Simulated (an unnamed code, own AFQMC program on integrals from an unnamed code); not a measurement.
# The arsenic atom (sextet): AFQMC on the coupled-cluster ladder, aug-cc-pVDZ

Aim: compute the arsenic atom (sextet) with auxiliary-field quantum Monte Carlo on the same integrals as coupled cluster, and set the energies side by side.

Program: unnamed code, Gaussian basis, and an in-house AFQMC program on its integrals; all values are calculated. Level of theory: aug-cc-pVDZ, frozen cores. These are calculated values, not measurements.

The runs, in order: PBE (unrestricted); r2SCAN (unrestricted); PBE0 (unrestricted); B3LYP (unrestricted); wB97M-V (unrestricted); B2PLYP (unrestricted); CCSD(T) on ROHF; Full CI; CCSDT(Q) on ROHF; CCSDTQ on ROHF; Phaseless AFQMC, CISD trial on ROHF; Phaseless AFQMC, CISD trial on ROHF; Free-projection AFQMC, single-determinant trial on ROHF; CCSD(T) on UHF; Full CI; CCSDT(Q) on UHF; CCSDTQ on UHF; Phaseless AFQMC, CISD trial on UHF.

9 further runs of the same task are left out: 9 that didn't finish.

### 1 The atom

A free atom, in its lowest state of this spin that the program finds. No spin-orbit coupling is included. The filled d shell of As may be among the frozen orbitals whatever the setting's name suggests; the logs give the count.

1 atom, charge 0, spin multiplicity 6.

### 2 PBE (unrestricted)

The input, in.yaml:

```yaml
crystal:
  periodic: [false, false, false]
  atoms:
    - {symbol: As, position_ang: [0.000000, 0.000000, 0.000000]}
basis:
  gaussian: {orbitals: aug-cc-pVDZ}
magnetization: {spin_polarized: true, initial_magnetization: 5}
hamiltonian: {xc: {name: PBE}}
output: {orbitals: {seedname: orbitals}}
```

Command:

```
$ dft run in.yaml --threads 1 --pin off --events-out ev --progress --plain --max-ram 1382MiB
```

Output:

```text
Functional definition: PBE
  name "PBE"
  cite "Perdew, Burke & Ernzerhof, Phys. Rev. Lett. 77, 3865 (1996) doi:10.1103/PhysRevLett.77.3865"
  parent pbe
  parameter kappa = 0.804
  parameter beta = 0.06672455060314922
  exchange = pbe_x(kappa = kappa, mu = beta*pi^2/3)
  correlation = pbe_c(beta = beta)
331 factors; their error is unknown
mean field evaluation 1: about -60816.0767 eV, gradient 7.1e0 eV
mean field evaluation 2: about -60816.2986 eV, gradient 4.3e0 eV
mean field evaluation 4: about -60816.3778 eV, gradient 1.2e-2 eV
mean field evaluation 8: about -60816.3726 eV, gradient 2.4e-6 eV
mean field evaluation 16: about -60815.4252 eV, gradient 5.4e0 eV
mean field -60816.37261120 eV, -2234.9604706437 hartree, gradient 2.4e-6 eV, S^2 8.750737; 1 other end points of the search recorded, 0 dependent functions left out
reference -60816.37263425 eV, -2234.9604714907 hartree; 19, 14 occupied and 17, 22 virtual orbitals, 331 factors
Total energy: -60816.37263425 eV, -2234.9604714907 hartree
```

Run time: 0.45 s. Hardware: 1 thread of Arm Neoverse V2, shared host.

From the report: ⟨S²⟩ of the determinant 8.751 (pure sextet: 8.75).

### 3 r2SCAN (unrestricted)

Edit in.yaml of step 2 so:

```diff
@@ -7,3 +7,2 @@
 magnetization: {spin_polarized: true, initial_magnetization: 5}
-hamiltonian: {xc: {name: PBE}}
-output: {orbitals: {seedname: orbitals}}
+hamiltonian: {xc: {name: r2SCAN}}
```

Launched as before.

Output:

```text
Functional definition: r2SCAN
  name "r2SCAN"
  cite "Furness, Kaplan, Ning, Perdew & Sun, J. Phys. Chem. Lett. 11, 8208 (2020) doi:10.1021/acs.jpclett.0c02405"
  cite "Furness, Kaplan, Ning, Perdew & Sun, J. Phys. Chem. Lett. 11, 9248 (2020) doi:10.1021/acs.jpclett.0c03077"
  parent r2scan
  parameter k0 = 0.174
  parameter k1 = 0.065
  parameter a1 = 4.9479
  exchange = r2scan_x(k0 = k0, k1 = k1, a1 = a1)
  correlation = r2scan_c
331 factors; their error is unknown
mean field evaluation 1: about -60825.4955 eV, gradient 6.1e0 eV
mean field evaluation 2: about -60825.6826 eV, gradient 3.3e0 eV
mean field evaluation 4: about -60825.7258 eV, gradient 1.2e-1 eV
mean field evaluation 8: about -60825.7200 eV, gradient 6.3e-4 eV
mean field evaluation 16: about -60824.6613 eV, gradient 1.3e0 eV
mean field -60825.72000420 eV, -2235.3039810005 hartree, gradient 1.8e-5 eV, S^2 8.751669; 1 other end points of the search recorded, 0 dependent functions left out
reference -60825.72001635 eV, -2235.3039814471 hartree; 19, 14 occupied and 17, 22 virtual orbitals, 331 factors
Total energy: -60825.72001635 eV, -2235.3039814471 hartree
```

Wall time 1.2 s (1 thread of Arm Neoverse V2, shared host).

From the report: ⟨S²⟩ of the determinant 8.752 (pure sextet: 8.75).

### 4 PBE0 (unrestricted)

Edit in.yaml of step 3 so:

```diff
@@ -7,2 +7,3 @@
 magnetization: {spin_polarized: true, initial_magnetization: 5}
-hamiltonian: {xc: {name: r2SCAN}}
+hamiltonian: {xc: {name: PBE0}}
+output: {orbitals: {seedname: orbitals}}
```

Launched as before.

Output:

```text
Functional definition: PBE0
  name "PBE0"
  cite "Adamo & Barone, J. Chem. Phys. 110, 6158 (1999) doi:10.1063/1.478522"
  cite "Perdew, Burke & Ernzerhof, Phys. Rev. Lett. 77, 3865 (1996) doi:10.1103/PhysRevLett.77.3865"
  parent pbe
  parameter a = 0.25
  parameter kappa = 0.804
  parameter beta = 0.06672455060314922
  exchange = (1 - a)*pbe_x(kappa = kappa, mu = beta*pi^2/3) + a*exact_x
  correlation = pbe_c(beta = beta)
239 factors; integrals over basis functions are off by at most 1.8e-4 eV
mean field evaluation 1: about -60818.2011 eV, gradient 6.3e0 eV
mean field evaluation 2: about -60818.4856 eV, gradient 2.9e0 eV
mean field evaluation 4: about -60818.5173 eV, gradient 1.2e-1 eV
mean field evaluation 8: about -60818.5132 eV, gradient 1.1e-3 eV
mean field -60818.51318242 eV, -2235.0391351849 hartree, gradient 3.7e-5 eV, S^2 8.750811; 1 other end points of the search recorded, 0 dependent functions left out
reference -60818.51319957 eV, -2235.0391358152 hartree; 19, 14 occupied and 17, 22 virtual orbitals, 239 factors
Total energy: -60818.51319957 eV, -2235.0391358152 hartree
```

Wall time 0.45 s (1 thread of Arm Neoverse V2, shared host).

From the report: ⟨S²⟩ of the determinant 8.751 (pure sextet: 8.75).

### 5 B3LYP (unrestricted)

Edit in.yaml of step 4 so:

```diff
@@ -7,3 +7,2 @@
 magnetization: {spin_polarized: true, initial_magnetization: 5}
-hamiltonian: {xc: {name: PBE0}}
-output: {orbitals: {seedname: orbitals}}
+hamiltonian: {xc: {name: B3LYP}}
```

Launched as before.

Output (excerpt; [...] marks lines left out):

```text
Functional definition: B3LYP
  name "B3LYP"
  cite "Stephens, Devlin, Chabalowski & Frisch, J. Phys. Chem. 98, 11623 (1994) doi:10.1021/j100096a001"
  cite "Becke, Phys. Rev. A 38, 3098 (1988) doi:10.1103/PhysRevA.38.3098"
  cite "Lee, Yang & Parr, Phys. Rev. B 37, 785 (1988) doi:10.1103/PhysRevB.37.785"
  cite "Vosko, Wilk & Nusair, Can. J. Phys. 58, 1200 (1980) doi:10.1139/p80-159"
[...]
239 factors; integrals over basis functions are off by at most 1.8e-4 eV
[...]
mean field -60826.40137983 eV, -2235.3290210931 hartree, gradient 1.8e-5 eV, S^2 8.750552; 1 other end points of the search recorded, 0 dependent functions left out
reference -60826.40154186 eV, -2235.3290270477 hartree; 19, 14 occupied and 17, 22 virtual orbitals, 239 factors
Total energy: -60826.40154186 eV, -2235.3290270477 hartree
```

It took 0.51 s on 1 thread of Arm Neoverse V2, shared host.

From the report: ⟨S²⟩ of the determinant 8.751 (pure sextet: 8.75).

### 6 wB97M-V (unrestricted)

Edit in.yaml of step 5 so:

```diff
@@ -7,2 +7,3 @@
 magnetization: {spin_polarized: true, initial_magnetization: 5}
-hamiltonian: {xc: {name: B3LYP}}
+hamiltonian: {xc: {name: wB97M-V}}
+output: {orbitals: {seedname: orbitals}}
```

Launched as before.

Output (excerpt; [...] marks lines left out):

```text
Functional definition: wB97M-V
  name "wB97M-V"
  cite "Mardirossian & Head-Gordon, J. Chem. Phys. 144, 214110 (2016) doi:10.1063/1.4952647"
  cite "Becke, J. Chem. Phys. 107, 8554 (1997) doi:10.1063/1.475007"
  cite "Vydrov & Van Voorhis, J. Chem. Phys. 133, 244103 (2010) doi:10.1063/1.3521275"
  # Of w^i u^j: cxij and so on, Table III.
[...]
  gx(w, u) = 1 - cx + cx01*u + cx10*w
  gss(w, u) = css00 + css04*u^4 + css10*w + css20*w^2 + css43*w^4*u^3
  gos(w, u) = cos00 + cos10*w + (cos20 + cos21*u)*w^2 + (cos60 + cos61*u)*w^6
[...]
      + integral(e_c_pw_mod_opposite_spin*gos(b97_w_opposite, b97_u_opposite)) + vv10(b, c)
239 factors; integrals over basis functions are off by at most 1.8e-4 eV
77 factors; integrals over basis functions are off by at most 4.6e-5 eV
[...]
mean field -60822.56401026 eV, -2235.1880003625 hartree, gradient 1.1e-5 eV, S^2 8.750818; 1 other end points of the search recorded, 0 dependent functions left out
reference -60822.56403329 eV, -2235.1880012086 hartree; 19, 14 occupied and 17, 22 virtual orbitals, 239 factors
Total energy: -60822.56403329 eV, -2235.1880012086 hartree
```

Run time: 1.8 s. Hardware: 1 thread of Arm Neoverse V2, shared host.

From the report: ⟨S²⟩ of the determinant 8.751 (pure sextet: 8.75).

### 7 B2PLYP (unrestricted)

Edit in.yaml of step 6 so:

```diff
@@ -7,3 +7,3 @@
 magnetization: {spin_polarized: true, initial_magnetization: 5}
-hamiltonian: {xc: {name: wB97M-V}}
-output: {orbitals: {seedname: orbitals}}
+hamiltonian: {xc: {name: B2PLYP}}
+correlation: {electrons: outside_noble_gas}
```

Same command.

Output (excerpt; [...] marks lines left out):

```text
Functional definition: B2PLYP
  name "B2PLYP"
  cite "Grimme, J. Chem. Phys. 124, 034108 (2006) doi:10.1063/1.2148954"
  cite "Becke, Phys. Rev. A 38, 3098 (1988) doi:10.1103/PhysRevA.38.3098"
  cite "Lee, Yang & Parr, Phys. Rev. B 37, 785 (1988) doi:10.1103/PhysRevB.37.785"
[...]
239 factors; integrals over basis functions are off by at most 1.8e-4 eV
[...]
mean field -60814.32415460 eV, -2234.8851912522 hartree, gradient 8.7e-6 eV, S^2 8.750760; 2 other end points of the search recorded, 0 dependent functions left out
14 core orbitals not correlated: weight in the atoms' cores, before any rotation towards them, 1.000 or more for the frozen orbitals, at most 0.000 for the correlated occupied ones
reference -60814.32425595 eV, -2234.8851949765 hartree; 5, 0 occupied and 17, 22 virtual orbitals, 239 factors
second order -0.74730092 eV of doubles, -0.00000000 eV of singles
Total energy: -60814.52602719 eV, -2234.8926099331 hartree
```

It took 0.57 s on 1 thread of Arm Neoverse V2, shared host.

From the report: ⟨S²⟩ of the determinant 8.751 (pure sextet: 8.75).

### 8 CCSD(T) on ROHF

The input, in.yaml:

```yaml
crystal:
  periodic: [false, false, false]
  atoms:
    - {symbol: As, position_ang: [0.000000, 0.000000, 0.000000]}
basis:
  gaussian: {orbitals: aug-cc-pVDZ}
magnetization: {spin_polarized: false, initial_magnetization: 5}
correlation: {method: ccsd_t, electrons: outside_noble_gas, hamiltonian_folder: ham}
```

The command is unchanged.

Output (excerpt; [...] marks lines left out):

```text
Functional definition: HF
  name "HF"
  cite "Fock, Z. Phys. 61, 126 (1930) doi:10.1007/BF01340294"
  parent pbe
[...]
239 factors; integrals over basis functions are off by at most 1.8e-4 eV
[...]
mean field -60783.84516500 eV, -2233.7651090436 hartree, gradient 8.8e-7 eV, S^2 8.750000; 5 other end points of the search recorded, 0 dependent functions left out
[...]
determinant -60783.84516500 eV, -2233.7651090436 hartree, with singles and doubles -60784.65274582 eV, -2233.7947870914 hartree
determinant -60782.73037922 eV, -2233.7241414221 hartree, with singles and doubles -60783.37145147 eV, -2233.7477003924 hartree
determinant -60781.18414706 eV, -2233.6673184381 hartree, with singles and doubles -60781.73835596 eV, -2233.6876852397 hartree
determinant -60781.18401406 eV, -2233.6673135506 hartree, with singles and doubles -60781.73840639 eV, -2233.6876870929 hartree
14 core orbitals not correlated: weight in the atoms' cores, before any rotation towards them, 1.000 or more for the frozen orbitals, at most 0.000 for the correlated occupied ones
reference -60783.84516500 eV, -2233.7651090436 hartree; 5, 0 occupied and 17, 22 virtual orbitals, 239 factors
second order -0.60733145 eV of doubles, -0.00000000 eV of singles
cycle   1  -0.80759091 eV  change   -1.0e-5 eV  update   2.4e-6
cycle   2  -0.80759458 eV  change   -3.7e-6 eV  update   8.1e-7
perturbative correction -0.00662419 eV, -0.0002434344 hartree
Total energy: -60784.65938376 eV, -2233.7950310313 hartree
```

Wall time 0.54 s (1 thread of Arm Neoverse V2, shared host).

From the report: correlation -0.8142 eV; T1 0.006; largest double amplitude 0.03.

This run also writes the integrals to the folder ham.

### 9 Full CI

The input, in.yaml:

```yaml
hamiltonian:
  integrals:
    folder: ../ham
correlation: {method: fci}
```

Same command.

Output:

```text
Functional definition: HF
  name "HF"
  cite "Fock, Z. Phys. 61, 126 (1930) doi:10.1007/BF01340294"
  parent pbe
  exchange = exact_x
  correlation = 0
reference -60783.84516500 eV, -2233.7651090436 hartree; 5, 0 occupied and 17, 22 virtual orbitals, 239 factors
state -60784.66186038 eV, -2233.7951220454 hartree
Total energy: -60784.66186038 eV, -2233.7951220454 hartree
```

It took 0.84 s on 1 thread of Arm Neoverse V2, shared host.

From the report: 3,375 determinants.

### 10 CCSDT(Q) on ROHF

The input, in.yaml:

```yaml
crystal:
  periodic: [false, false, false]
  atoms:
    - {symbol: As, position_ang: [0.000000, 0.000000, 0.000000]}
basis:
  gaussian: {orbitals: aug-cc-pVDZ}
magnetization: {spin_polarized: false, initial_magnetization: 5}
correlation: {method: ccsdt_q, electrons: outside_noble_gas}
```

The command is unchanged.

Output (excerpt; [...] marks lines left out):

```text
Functional definition: HF
  name "HF"
  cite "Fock, Z. Phys. 61, 126 (1930) doi:10.1007/BF01340294"
  parent pbe
[...]
322 factors; integrals over basis functions are off by at most 4.1e-8 eV
[...]
mean field -60783.84517386 eV, -2233.7651093694 hartree, gradient 2.8e-6 eV, S^2 8.750000; 12 other end points of the search recorded, 0 dependent functions left out
[...]
determinant -60783.84517386 eV, -2233.7651093694 hartree, with singles and doubles -60784.65272050 eV, -2233.7947861608 hartree
determinant -60782.73052688 eV, -2233.7241468483 hartree, with singles and doubles -60783.37159787 eV, -2233.7477057728 hartree
determinant -60781.18417354 eV, -2233.6673194113 hartree, with singles and doubles -60781.73843411 eV, -2233.6876881115 hartree
determinant -60781.18407401 eV, -2233.6673157537 hartree, with singles and doubles -60781.73843974 eV, -2233.6876883184 hartree
determinant -60781.18404557 eV, -2233.6673147086 hartree, with singles and doubles -60781.73843122 eV, -2233.6876880052 hartree
14 core orbitals not correlated: weight in the atoms' cores, before any rotation towards them, 1.000 or more for the frozen orbitals, at most 0.000 for the correlated occupied ones
reference -60783.84517386 eV, -2233.7651093694 hartree; 5, 0 occupied and 17, 22 virtual orbitals, 322 factors
second order -0.60730004 eV of doubles, -0.00000000 eV of singles
cycle   1  -0.75561000 eV  change   -1.5e-1 eV  update   3.3e-2
[...]
cycle   8  -0.81637502 eV  change   -3.9e-7 eV  update   1.2e-7
perturbative correction -0.00019915 eV, -0.0000073187 hartree
Total energy: -60784.66174803 eV, -2233.7951179167 hartree
```

Wall time 1.7 s (1 thread of Arm Neoverse V2, shared host).

From the report: correlation -0.8166 eV; T1 0.006; largest double amplitude 0.04.

### 11 CCSDTQ on ROHF

Edit in.yaml of step 10 so:

```diff
@@ -7,2 +7,2 @@
 magnetization: {spin_polarized: false, initial_magnetization: 5}
-correlation: {method: ccsdt_q, electrons: outside_noble_gas}
+correlation: {method: ccsdtq, electrons: outside_noble_gas}
```

Same command.

Output (excerpt; [...] marks lines left out):

```text
Functional definition: HF
  name "HF"
  cite "Fock, Z. Phys. 61, 126 (1930) doi:10.1007/BF01340294"
  parent pbe
[...]
322 factors; integrals over basis functions are off by at most 4.1e-8 eV
[...]
mean field -60783.84517386 eV, -2233.7651093694 hartree, gradient 2.8e-6 eV, S^2 8.750000; 12 other end points of the search recorded, 0 dependent functions left out
[...]
determinant -60783.84517386 eV, -2233.7651093694 hartree, with singles and doubles -60784.65272050 eV, -2233.7947861608 hartree
determinant -60782.73052688 eV, -2233.7241468483 hartree, with singles and doubles -60783.37159787 eV, -2233.7477057728 hartree
determinant -60781.18417354 eV, -2233.6673194113 hartree, with singles and doubles -60781.73843411 eV, -2233.6876881115 hartree
determinant -60781.18407401 eV, -2233.6673157537 hartree, with singles and doubles -60781.73843974 eV, -2233.6876883184 hartree
determinant -60781.18404557 eV, -2233.6673147086 hartree, with singles and doubles -60781.73843122 eV, -2233.6876880052 hartree
14 core orbitals not correlated: weight in the atoms' cores, before any rotation towards them, 1.000 or more for the frozen orbitals, at most 0.000 for the correlated occupied ones
reference -60783.84517386 eV, -2233.7651093694 hartree; 5, 0 occupied and 17, 22 virtual orbitals, 322 factors
second order -0.60730004 eV of doubles, -0.00000000 eV of singles
cycle   1  -0.75561000 eV  change   -1.5e-1 eV  update   3.3e-2
[...]
cycle   8  -0.81665898 eV  change    5.0e-8 eV  update   1.1e-7
Total energy: -60784.66183284 eV, -2233.7951210332 hartree
```

Wall time 3.8 s (1 thread of Arm Neoverse V2, shared host).

From the report: correlation -0.8167 eV; T1 0.006; largest double amplitude 0.04.

### 12 Phaseless AFQMC, CISD trial on ROHF

It reads the integrals that the CCSD(T) run on this determinant wrote.

Command:

```
$ afqmc ham --method phaseless --trial cisd --walkers 130 --populations 1 --least-time 40 --time-step 0.005 --steps-per-block 50 --equilibration-blocks 28 --max-blocks 300 --target-error 0.00027 --factor-cut 1e-05 --start spin_pure --seed 5807 --release-times 0.24,0.51,0.99,1.62,2.4 --release-step 0.03 --release-every 4 --taylor-order 6
```

Output:

```text
orbitals 22  electrons 5 0  factors 127 of 239
reference energy -2233.76510904 Eh
CCSD correlation -0.02967862 Eh in 7 cycles, weight of the determinant in the CISD state 0.9743
energy of the start -2233.794788 Eh
 block  time / (1/Eh)  mean weight  energy / Eh
     1     0.250  0.9993  -2233.794773
     2     0.500  1.0004  -2233.794793
     3     0.750  1.0006  -2233.794850
     4     1.000  1.0002  -2233.794854
     5     1.250  0.9996  -2233.794889
     6     1.500  1.0003  -2233.794905
     7     1.750  1.0001  -2233.794898
     8     2.000  1.0002  -2233.794939
     9     2.250  1.0001  -2233.794923
    10     2.500  0.9997  -2233.795078
    13     3.250  0.9997  -2233.794980
    17     4.250  1.0003  -2233.794999
    21     5.250  1.0002  -2233.795054
    25     6.250  0.9996  -2233.795021
    29     7.250  0.9995  -2233.795220
    33     8.250  0.9996  -2233.795004
    37     9.250  0.9996  -2233.795125
    41    10.250  1.0001  -2233.795091
    45    11.250  1.0002  -2233.795076
    49    12.250  0.9996  -2233.795037
    53    13.250  1.0000  -2233.795153
    57    14.250  0.9996  -2233.795031
    61    15.250  0.9998  -2233.795021
    65    16.250  1.0000  -2233.795085
    69    17.250  1.0005  -2233.795223
    73    18.250  1.0004  -2233.795178
    77    19.250  1.0001  -2233.794978
    81    20.250  1.0004  -2233.794943
    85    21.250  0.9995  -2233.794944
    89    22.250  1.0006  -2233.795030
    93    23.250  1.0002  -2233.795144
    97    24.250  1.0000  -2233.795007
   101    25.250  1.0000  -2233.795121
   105    26.250  0.9999  -2233.794928
   109    27.250  1.0003  -2233.795352
   113    28.250  0.9992  -2233.795162
   117    29.250  1.0004  -2233.795203
   121    30.250  1.0002  -2233.795015
   125    31.250  1.0005  -2233.794998
   129    32.250  1.0006  -2233.794941
   133    33.250  0.9997  -2233.795183
   137    34.250  0.9999  -2233.795089
   141    35.250  0.9999  -2233.795200
   145    36.250  0.9999  -2233.795212
   149    37.250  1.0008  -2233.794918
   153    38.250  1.0001  -2233.794994
   157    39.250  1.0006  -2233.795104
   161    40.250  1.0004  -2233.794944
   165    41.250  1.0001  -2233.795195
   169    42.250  0.9998  -2233.795068
   173    43.250  0.9999  -2233.794897
   177    44.250  1.0000  -2233.795044
   181    45.250  0.9998  -2233.795065
   185    46.250  0.9993  -2233.795733
blocks merged  error / Eh  count
     1  0.000013  160
     2  0.000016  80
     4  0.000017  40
     8  0.000019  20
    16  0.000017  10
released: time / (1/Eh)  energy / Eh  error  mean overlap
  0.24  -2233.795076  0.000023  0.9991
  0.51  -2233.795081  0.000018  1.0015
  0.99  -2233.795118  0.000015  0.9994
  1.62  -2233.795129  0.000016  1.0034
  2.40  -2233.795118  0.000016  1.0043
energy -2233.795087 +/- 0.000019 Eh
```

Energy -60784.6609 ± 0.0005 eV. Caveats: constraint bias not in the error.

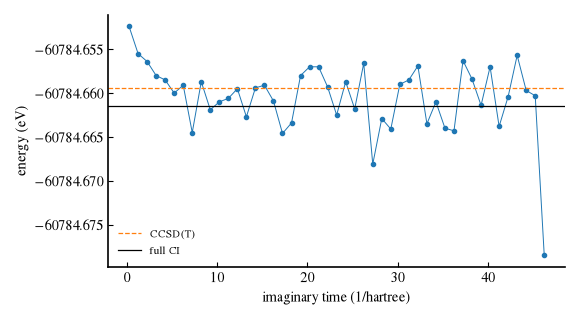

Block energies along the walk.

[end of part 1 of 2]
